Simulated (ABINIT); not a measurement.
# Infrared spectrum of BeSe from first principles

BeSe, cubic, space group F4̄3m (No. 216), a = 5.181 Å. Zone-centre modes computed with PBE in ABINIT (a plane-wave cutoff of 1088 eV and 8 × 8 × 8 k-points), at the computed lattice constants. Each line is drawn with a width of 12 cm⁻¹, chosen for the plot; the lines are those of transverse modes, and the longitudinal ones of polar modes lie higher.

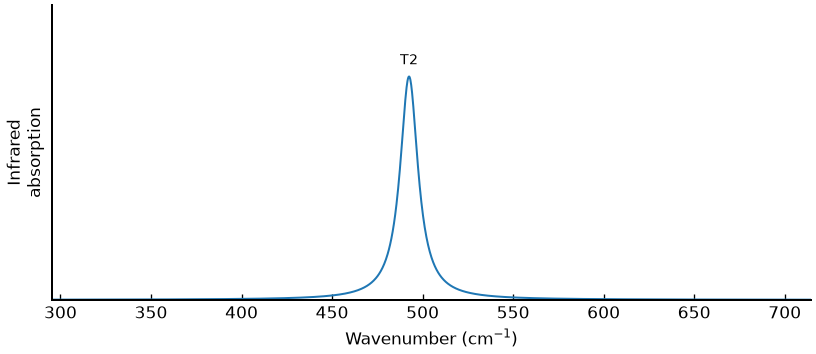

With two atoms in the primitive cell there are 3 optical modes. The two transverse ones lie at 492.5 cm⁻¹; the longitudinal one is lifted by its electric field. The vibrations raise the dielectric constant from 6.10 (electrons alone) to 7.88. By the Lyddane–Sachs–Teller relation the longitudinal partner of the single infrared mode then lies at 560 cm⁻¹.

Wall times in the study that this comes from, which may hold more runs than are used here (ABINIT, PBE, BeSe, 2 atoms, k-mesh 8×8×8, cutoff 40 Ha), on shared hosts:

| run | hardware | wall time |
| --- | --- | --- |
| single point | 2 MPI ranks of Arm Neoverse N1 | 18 s |
| zone-centre linear response | 2 MPI ranks of Arm Neoverse N1 | 8.2 min |
| zone-centre analysis | 1 thread of Arm Neoverse N1 | 0.58 s |

Each time is that of one step. Some steps read the files of earlier runs, which need not all be listed here.
